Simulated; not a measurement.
**SiGeNH (singlet): correlated methods under varied settings at a displaced geometry (v2)**

Aim: run SiGeNH (singlet) at one geometry under a spread of methods and options, and see what each costs and gives.

Computed with an electronic-structure code, Gaussian basis. Level: the settings change from run to run.

19 further runs of the same task are left out: 11 that didn't finish, 8 set aside as unsound or not needed.

### 1 The system

The geometry is a PBE0/def2-TZVP stationary point (not a proven minimum) with its atoms shifted at random (size 0.100 Å). No spin-orbit coupling is included. The filled d shell of Ge may be among the frozen orbitals whatever the setting's name suggests; the logs give the count.

4 atoms, charge 0, spin multiplicity 1.

Atoms are counted from 1 here; the program's logs count them from 0.

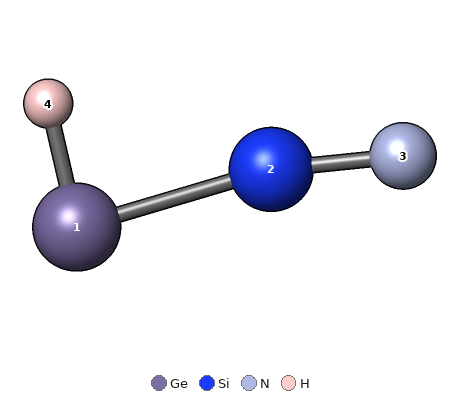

The geometry (germanium purple, silicon blue, nitrogen light blue, hydrogen pink); atoms are numbered from 1 in the order of the file.

### 2 MP2 on RHF/cc-pVDZ

File in.yaml:

```yaml
crystal:
  periodic: [false, false, false]
  atoms:
    - {symbol: Ge, position_ang: [0.050734, -0.040595, 1.066110]}
    - {symbol: Si, position_ang: [-0.114141, 0.098128, -1.341282]}
    - {symbol: N, position_ang: [-0.037520, -0.092216, -2.915734]}
    - {symbol: H, position_ang: [0.045588, 1.472793, 1.059759]}
basis:
  gaussian: {orbitals: cc-pVDZ}
magnetization: {spin_polarized: false}
correlation: {method: mp2, electrons: valence}
```

Command:

```sh
> dft run in.yaml --threads 1 --pin off --events-out ev --progress --plain --max-ram 2393MiB
```

Output:

```text
Functional definition: HF
  name "HF"
  cite "Fock, Z. Phys. 61, 126 (1930) doi:10.1007/BF01340294"
  parent pbe
  exchange = exact_x
  correlation = 0
692 factors; integrals over basis functions are off by at most 1.2e-3 eV
mean field evaluation 1: about -65818.5986 eV, gradient 5.5e1 eV
mean field evaluation 2: about -65818.6033 eV, gradient 5.5e1 eV
mean field evaluation 4: about -65827.3732 eV, gradient 7.8e0 eV
mean field evaluation 8: about -65827.8984 eV, gradient 4.3e-1 eV
mean field evaluation 16: about -65821.4296 eV, gradient 1.7e1 eV
mean field evaluation 32: about -65776.2417 eV, gradient 1.2e2 eV
mean field -65827.91073599 eV, -2419.1310997873 hartree, gradient 8.9e-6 eV, S^2 0.000000; 1 other end points of the search recorded, 0 dependent functions left out; unrestricted orbitals would lower it
unrestricted determinant -65828.96594289 eV, -2419.1698779256 hartree, S^2 1.2966
15 core orbitals not correlated: weight in the atoms' cores, before any rotation towards them, 1.000 or more for the frozen orbitals, at most 0.000 for the correlated occupied ones
reference -65827.91073599 eV, -2419.1310997873 hartree; 12, 12 occupied and 37, 37 virtual orbitals, 692 factors
second order -10.40674494 eV of doubles, -0.00000000 eV of singles
Total energy: -65838.31748093 eV, -2419.5135406099 hartree
```

Wall time 2 s (1 thread of Arm Neoverse V2, shared host).

### 3 CCSDT(Q)/B on RHF/STO-3G

in.yaml, as its differences from that of step 2:

```diff
@@ -8,4 +8,5 @@
 basis:
-  gaussian: {orbitals: cc-pVDZ}
+  gaussian: {orbitals: STO-3G}
 magnetization: {spin_polarized: false}
-correlation: {method: mp2, electrons: valence}
+correlation: {method: ccsdt_q_b, electrons: outside_noble_gas, diis_vectors: 4}
+output: {forces: true}
```

The command is unchanged.

Output (excerpt; [...] marks lines left out):

```text
Functional definition: HF
  name "HF"
  cite "Fock, Z. Phys. 61, 126 (1930) doi:10.1007/BF01340294"
  parent pbe
[...]
477 factors; integrals over basis functions are off by at most 3.8e-8 eV
[...]
mean field -65074.99942257 eV, -2391.4621193606 hartree, gradient 2.6e-6 eV, S^2 0.000000; 0 other end points of the search recorded, 0 dependent functions left out; unrestricted orbitals would lower it
[...]
unrestricted determinant -65076.59445514 eV, -2391.5207357264 hartree, S^2 1.4698
20 core orbitals not correlated, not the lowest: weight in the atoms' cores, before any rotation towards them, 0.591 or more for the frozen orbitals, at most 0.533 for the correlated occupied ones
reference -65074.99942257 eV, -2391.4621193606 hartree; 7, 7 occupied and 6, 6 virtual orbitals, 477 factors
second order -6.16495860 eV of doubles, -0.00000000 eV of singles
cycle   1  -5.17790661 eV  change    9.9e-1 eV  update   2.3e-1
[...]
cycle  28  -6.42182404 eV  change    2.7e-7 eV  update   5.1e-7
perturbative correction -0.12201597 eV, -0.0044840041 hartree
[...]
Total energy: -65081.54326258 eV, -2391.7026010453 hartree
Atom 0 at     0.050734    -0.040595     1.066110 Å, force    -0.085405     0.426153    -1.103582 eV/Å
Atom 1 at    -0.114141     0.098128    -1.341282 Å, force     0.040897    -0.077967     1.876699 eV/Å
Atom 2 at    -0.037520    -0.092216    -2.915734 Å, force     0.030603    -0.126238    -1.023285 eV/Å
Atom 3 at     0.045588     1.472793     1.059759 Å, force     0.013905    -0.221948     0.250168 eV/Å
Dipole moment:    -0.009223     0.096868     0.668042 e Å
```

Wall time 6 s (1 thread of Arm Neoverse V2, shared host).

From the report: correlation -6.5438 eV; T1 0.036; largest double amplitude 0.13.

### 4 BCCD(T) on UHF/STO-3G

File in.yaml:

```yaml
crystal:
  periodic: [false, false, false]
  atoms:
    - {symbol: Ge, position_ang: [0.050734, -0.040595, 1.066110]}
    - {symbol: Si, position_ang: [-0.114141, 0.098128, -1.341282]}
    - {symbol: N, position_ang: [-0.037520, -0.092216, -2.915734]}
    - {symbol: H, position_ang: [0.045588, 1.472793, 1.059759]}
basis:
  gaussian: {orbitals: STO-3G, point_charges: [{charge: 0.50, position_ang: [3.817, 0.780, 0.869]}]}
magnetization: {spin_polarized: true, initial_magnetization: 0}
hamiltonian: {pseudopotentials: {relativity: scalar}}
correlation: {method: bccd_t, electrons: outside_noble_gas}
accuracy: high
```

Same command.

Output (excerpt; [...] marks lines left out):

```text
Functional definition: HF
  name "HF"
  cite "Fock, Z. Phys. 61, 126 (1930) doi:10.1007/BF01340294"
  parent pbe
[...]
495 factors; integrals over basis functions are off by at most 1.6e-8 eV
[...]
mean field -65546.97453663 eV, -2408.8068848860 hartree, gradient 1.5e-8 eV, S^2 1.494176; 18 other end points of the search recorded, 0 dependent functions left out
determinant -65546.97453663 eV, -2408.8068848860 hartree, with singles and doubles -65551.38825254 eV, -2408.9690859539 hartree
determinant -65545.99547755 eV, -2408.7709051287 hartree, with singles and doubles -65551.51285845 eV, -2408.9736651366 hartree
determinant -65545.91719268 eV, -2408.7680282126 hartree, with singles and doubles -65549.80120665 eV, -2408.9107630932 hartree
determinant -65545.53354919 eV, -2408.7539295745 hartree, with singles and doubles -65549.64363354 eV, -2408.9049723885 hartree
[...]
determinant -65546.97453663 eV, -2408.8068848860 hartree, with singles and doubles -65551.61209491 eV, -2408.9773120093 hartree
determinant -65545.99547755 eV, -2408.7709051287 hartree, with singles and doubles -65551.71093184 eV, -2408.9809441995 hartree
20 core orbitals not correlated, not the lowest: weight in the atoms' cores, before any rotation towards them, 0.557 or more for the frozen orbitals, at most 0.516 for the correlated occupied ones
reference -65546.97453663 eV, -2408.8068848860 hartree; 7, 7 occupied and 6, 6 virtual orbitals, 495 factors
second order -2.23274837 eV of doubles, -0.00000000 eV of singles
cycle   1  -4.59545429 eV  change    4.2e-2 eV  update   1.8e-1
[...]
cycle  49  -4.53171453 eV  change   7.4e-10 eV  update   1.3e-9
perturbative correction -0.28753567 eV, -0.0105667411 hartree
WARN: the results are in doubt because among natural orbitals full CI differs from the method by -0.116 eV
Total energy: -65551.79378683 eV, -2408.9839890642 hartree
Relativity: scalar
In doubt: among natural orbitals full CI differs from the method by -0.116 eV
```

Wall time 8 s (1 thread of Arm Neoverse V2, shared host).

From the report: ⟨S²⟩ of the determinant 1.494 (pure singlet: 0.00); correlation -4.8193 eV; largest double amplitude 0.10. The determinant is far from a pure spin state, so its energy mixes those of several spin states (harmless only where they are near-degenerate, as at dissociation). The program marks this result as in doubt; its last lines say why.

### 5 CCSD(T) on RHF/cc-pVDZ

File in.yaml:

```yaml
crystal:
  periodic: [false, false, false]
  atoms:
    - {symbol: Ge, position_ang: [0.050734, -0.040595, 1.066110]}
    - {symbol: Si, position_ang: [-0.114141, 0.098128, -1.341282]}
    - {symbol: N, position_ang: [-0.037520, -0.092216, -2.915734]}
    - {symbol: H, position_ang: [0.045588, 1.472793, 1.059759]}
basis:
  gaussian: {orbitals: cc-pVDZ}
magnetization: {spin_polarized: false}
correlation: {method: ccsd_t, electrons: outside_noble_gas}
accuracy: high
scf: {lower_state_search: full}
```

The command is unchanged.

Output (excerpt; [...] marks lines left out):

```text
Functional definition: HF
  name "HF"
  cite "Fock, Z. Phys. 61, 126 (1930) doi:10.1007/BF01340294"
  parent pbe
[...]
1311 factors; integrals over basis functions are off by at most 4.5e-9 eV
[...]
mean field -65827.91087109 eV, -2419.1311047519 hartree, gradient 3.0e-8 eV, S^2 0.000000; 1 other end points of the search recorded, 0 dependent functions left out; unrestricted orbitals would lower it
[...]
unrestricted determinant -65828.96607722 eV, -2419.1698828620 hartree, S^2 1.2964
20 core orbitals not correlated: weight in the atoms' cores, before any rotation towards them, 0.999 or more for the frozen orbitals, at most 0.000 for the correlated occupied ones
reference -65827.91087109 eV, -2419.1311047519 hartree; 7, 7 occupied and 37, 37 virtual orbitals, 1311 factors
second order -9.91291282 eV of doubles, -0.00000000 eV of singles
cycle   1  -9.32181124 eV  change    5.9e-1 eV  update   2.1e-1
[...]
cycle  36  -10.29047562 eV  change   1.3e-10 eV  update   1.4e-9
perturbative correction -0.69031467 eV, -0.0253685964 hartree
Total energy: -65838.89166139 eV, -2419.5346413523 hartree
```

Wall time 19 s (1 thread of Arm Neoverse V2, shared host).

From the report: correlation -10.9808 eV; T1 0.040; largest double amplitude 0.09.

### 6 HF/cc-pVDZ

in.yaml, as its differences from that of step 5:

```diff
@@ -10,4 +10,3 @@
 magnetization: {spin_polarized: false}
-correlation: {method: ccsd_t, electrons: outside_noble_gas}
-accuracy: high
-scf: {lower_state_search: full}
+hamiltonian: {xc: hf}
+output: {forces: true, orbitals: {seedname: orbitals}}
```

Launched as before.

Output (excerpt; [...] marks lines left out):

```text
Functional definition: HF
  name "HF"
  cite "Fock, Z. Phys. 61, 126 (1930) doi:10.1007/BF01340294"
  parent pbe
[...]
692 factors; integrals over basis functions are off by at most 1.2e-3 eV
[...]
mean field -65827.91073599 eV, -2419.1310997873 hartree, gradient 1.7e-5 eV, S^2 0.000000; 0 other end points of the search recorded, 0 dependent functions left out
[...]
reference -65827.91073599 eV, -2419.1310997873 hartree; 27, 27 occupied and 37, 37 virtual orbitals, 692 factors
Total energy: -65827.91073599 eV, -2419.1310997873 hartree
Atom 0 at     0.050734    -0.040595     1.066110 Å, force     0.006300    -1.027608     0.118976 eV/Å
Atom 1 at    -0.114141     0.098128    -1.341282 Å, force     0.059126    -0.439504    -2.165262 eV/Å
Atom 2 at    -0.037520    -0.092216    -2.915734 Å, force    -0.083646     0.298633     1.875341 eV/Å
Atom 3 at     0.045588     1.472793     1.059759 Å, force     0.018220     1.168479     0.170945 eV/Å
Dipole moment:     0.010137     0.146096     1.399976 e Å
```

Wall time 1.6 s (1 thread of Arm Neoverse V2, shared host).

### 7 CCSD on RHF/cc-pVDZ

in.yaml, as its differences from that of step 6:

```diff
@@ -10,3 +10,3 @@
 magnetization: {spin_polarized: false}
-hamiltonian: {xc: hf}
-output: {forces: true, orbitals: {seedname: orbitals}}
+correlation: {method: ccsd, electrons: valence}
+accuracy: high
```

Same command.

Output (excerpt; [...] marks lines left out):

```text
Functional definition: HF
  name "HF"
  cite "Fock, Z. Phys. 61, 126 (1930) doi:10.1007/BF01340294"
  parent pbe
[...]
1311 factors; integrals over basis functions are off by at most 4.5e-9 eV
[...]
mean field -65827.91087109 eV, -2419.1311047519 hartree, gradient 3.0e-8 eV, S^2 0.000000; 1 other end points of the search recorded, 0 dependent functions left out; unrestricted orbitals would lower it
[...]
unrestricted determinant -65828.96607722 eV, -2419.1698828620 hartree, S^2 1.2964
15 core orbitals not correlated: weight in the atoms' cores, before any rotation towards them, 1.000 or more for the frozen orbitals, at most 0.000 for the correlated occupied ones
reference -65827.91087109 eV, -2419.1311047519 hartree; 12, 12 occupied and 37, 37 virtual orbitals, 1311 factors
second order -10.40676219 eV of doubles, -0.00000000 eV of singles
cycle   1  -9.78453484 eV  change    6.2e-1 eV  update   2.1e-1
[...]
cycle  36  -10.77114178 eV  change    1.0e-9 eV  update   1.1e-9
WARN: the results are in doubt because among natural orbitals full CI differs from the method by -0.147 eV
Total energy: -65838.68201286 eV, -2419.5269369112 hartree
In doubt: among natural orbitals full CI differs from the method by -0.147 eV
```

It took 16 s on 1 thread of Arm Neoverse V2, shared host.

From the report: correlation -10.7711 eV; T1 0.031; largest double amplitude 0.09. Mind the lines of doubt at the end of the log.

### 8 CISD/cc-pVDZ

in.yaml, as its differences from that of step 7:

```diff
@@ -9,4 +9,3 @@
   gaussian: {orbitals: cc-pVDZ}
-magnetization: {spin_polarized: false}
-correlation: {method: ccsd, electrons: valence}
-accuracy: high
+correlation: {active_space: {ras: {orbitals: [7, 0, 37], electrons: 14, max_holes: 2, max_particles: 2}, fixed_orbitals: true}}
+scf: {lower_state_search: off}
```

The command is unchanged.

Output:

```text
Functional definition: HF
  name "HF"
  cite "Fock, Z. Phys. 61, 126 (1930) doi:10.1007/BF01340294"
  parent pbe
  exchange = exact_x
  correlation = 0
these checks for a lower state are left out or cut short: stability, starts, cluster_reference, orbital_swaps, neighbouring_geometries, increment
692 factors; integrals over basis functions are off by at most 1.2e-3 eV
mean field evaluation 1: about -65818.5986 eV, gradient 5.5e1 eV
mean field evaluation 2: about -65818.6033 eV, gradient 5.5e1 eV
mean field evaluation 4: about -65827.3732 eV, gradient 7.8e0 eV
mean field evaluation 8: about -65827.8984 eV, gradient 4.3e-1 eV
mean field -65827.91073599 eV, -2419.1310997873 hartree, gradient 8.9e-6 eV, S^2 0.000000; 0 other end points of the search recorded, 0 dependent functions left out
reference -65827.91073599 eV, -2419.1310997873 hartree; 27, 27 occupied and 37, 37 virtual orbitals, 692 factors
state -65836.76636469 eV, -2419.4565381393 hartree
Total energy: -65836.76636469 eV, -2419.4565381393 hartree
Checks for a lower state left out: stability, starts, cluster_reference, orbital_swaps, neighbouring_geometries, increment
```

Run time: 1.9 s. Hardware: 1 thread of Arm Neoverse V2, shared host.

From the report: 95,572 determinants.

### 9 CCSDT(Q)/B/STO-3G

File in.yaml:

```yaml
crystal:
  periodic: [false, false, false]
  atoms:
    - {symbol: Ge, position_ang: [0.050734, -0.040595, 1.066110]}
    - {symbol: Si, position_ang: [-0.114141, 0.098128, -1.341282]}
    - {symbol: N, position_ang: [-0.037520, -0.092216, -2.915734]}
    - {symbol: H, position_ang: [0.045588, 1.472793, 1.059759]}
basis:
  gaussian: {orbitals: STO-3G}
magnetization: {spin_polarized: true, initial_magnetization: 0}
hamiltonian: {xc: {name: B3LYP}}
correlation: {method: ccsdt_q_b, electrons: valence}
scf: {lower_state_search: light}
```

Launched as before.

Output (excerpt; [...] marks lines left out):

```text
Functional definition: B3LYP
  name "B3LYP"
  cite "Stephens, Devlin, Chabalowski & Frisch, J. Phys. Chem. 98, 11623 (1994) doi:10.1021/j100096a001"
  cite "Becke, Phys. Rev. A 38, 3098 (1988) doi:10.1103/PhysRevA.38.3098"
  cite "Lee, Yang & Parr, Phys. Rev. B 37, 785 (1988) doi:10.1103/PhysRevB.37.785"
  cite "Vosko, Wilk & Nusair, Can. J. Phys. 58, 1200 (1980) doi:10.1139/p80-159"
[...]
477 factors; integrals over basis functions are off by at most 3.8e-8 eV
[...]
mean field -65133.62483532 eV, -2393.6165635414 hartree, gradient 5.2e-6 eV, S^2 0.000000; 8 other end points of the search recorded, 0 dependent functions left out
15 core orbitals not correlated: weight in the atoms' cores, before any rotation towards them, 0.999 or more for the frozen orbitals, at most 0.000 for the correlated occupied ones
reference -65073.95896214 eV, -2391.4238831450 hartree; 12, 12 occupied and 6, 6 virtual orbitals, 477 factors
second order -7.21319250 eV of doubles, -0.61302604 eV of singles
cycle   1  -5.51748056 eV  change     2.3e0 eV  update   3.3e-1
[...]
cycle  24  -7.34166498 eV  change   -2.0e-6 eV  update   1.3e-6
perturbative correction -0.15133108 eV, -0.0055613147 hartree
Total energy: -65081.45195820 eV, -2391.6992456712 hartree
```

Wall time 11 s (1 thread of Arm Neoverse V2, shared host).

From the report: ⟨S²⟩ of the determinant 0.000 (pure singlet: 0.00); correlation -7.4930 eV; T1 0.030; largest double amplitude 0.11. The orbitals are Kohn-Sham ones, so correlation energy and T1 don't compare with those on Hartree-Fock orbitals.

### 10 CCSD/cc-pVDZ

in.yaml, as its differences from that of step 9:

```diff
@@ -8,6 +8,5 @@
 basis:
-  gaussian: {orbitals: STO-3G}
+  gaussian: {orbitals: cc-pVDZ}
 magnetization: {spin_polarized: true, initial_magnetization: 0}
 hamiltonian: {xc: {name: B3LYP}}
-correlation: {method: ccsdt_q_b, electrons: valence}
-scf: {lower_state_search: light}
+correlation: {method: ccsd, electrons: outside_noble_gas}
```

The command is unchanged.

Output (excerpt; [...] marks lines left out):

```text
Functional definition: B3LYP
  name "B3LYP"
  cite "Stephens, Devlin, Chabalowski & Frisch, J. Phys. Chem. 98, 11623 (1994) doi:10.1021/j100096a001"
  cite "Becke, Phys. Rev. A 38, 3098 (1988) doi:10.1103/PhysRevA.38.3098"
  cite "Lee, Yang & Parr, Phys. Rev. B 37, 785 (1988) doi:10.1103/PhysRevB.37.785"
  cite "Vosko, Wilk & Nusair, Can. J. Phys. 58, 1200 (1980) doi:10.1139/p80-159"
[...]
692 factors; integrals over basis functions are off by at most 1.2e-3 eV
[...]
mean field -65899.16134199 eV, -2421.7495112622 hartree, gradient 1.8e-6 eV, S^2 0.142091; 7 other end points of the search recorded, 0 dependent functions left out
20 core orbitals not correlated: weight in the atoms' cores, before any rotation towards them, 0.999 or more for the frozen orbitals, at most 0.000 for the correlated occupied ones
reference -65827.20530025 eV, -2419.1051755020 hartree; 7, 7 occupied and 37, 37 virtual orbitals, 692 factors
second order -10.80984720 eV of doubles, -0.52387582 eV of singles
cycle   1  -9.32924704 eV  change     2.0e0 eV  update   2.8e-1
[...]
cycle  17  -10.65394351 eV  change    9.6e-6 eV  update   1.6e-5
WARN: the results are in doubt because among natural orbitals full CI differs from the method by -0.159 eV
Total energy: -65837.85924376 eV, -2419.4967007045 hartree
In doubt: among natural orbitals full CI differs from the method by -0.159 eV
```

Wall time 14 s (1 thread of Arm Neoverse V2, shared host).

From the report: ⟨S²⟩ of the determinant 0.142 (pure singlet: 0.00); correlation -10.6539 eV; T1 0.034; largest double amplitude 0.07. The orbitals are Kohn-Sham ones, so correlation energy and T1 don't compare with those on Hartree-Fock orbitals. Mind the lines of doubt at the end of the log.

### 11 All runs side by side

 † marks a result that the program doubts.

| level | correlated | functions | energy (eV) | time |
| --- | --- | --- | --- | --- |
| MP2 on RHF/cc-pVDZ | valence | 64 | -65838.3175 | 2 s |
| CCSDT(Q)/B on RHF/STO-3G | outside noble gas | 33 | -65081.5433 | 6 s |
| BCCD(T) on UHF/STO-3G (beside a point charge, relativity set) † | outside noble gas | 33 | -65551.7938 | 8 s |
| CCSD(T) on RHF/cc-pVDZ | outside noble gas | 64 | -65838.8917 | 19 s |
| HF/cc-pVDZ |  | 64 | -65827.9107 | 1.6 s |
| CCSD on RHF/cc-pVDZ † | valence | 64 | -65838.6820 | 16 s |
| CISD/cc-pVDZ | outside noble gas | 64 | -65836.7664 | 1.9 s |
| CCSDT(Q)/B/STO-3G (on B3LYP orbitals) | valence | 33 | -65081.4520 | 11 s |
| CCSD/cc-pVDZ (on B3LYP orbitals) † | outside noble gas | 64 | -65837.8592 | 14 s |

### 12 Summary of results

```
quantity                         value
    runs                             9
quickest             HF/cc-pVDZ, 1.6 s
 slowest  CCSD(T) on RHF/cc-pVDZ, 19 s
```

What this shows: Total energies in different bases, with other cores or another treatment of relativity can't be set against each other. CCSD(T) on RHF/cc-pVDZ took 11 times as long as HF/cc-pVDZ; the jobs differ in more than the method.
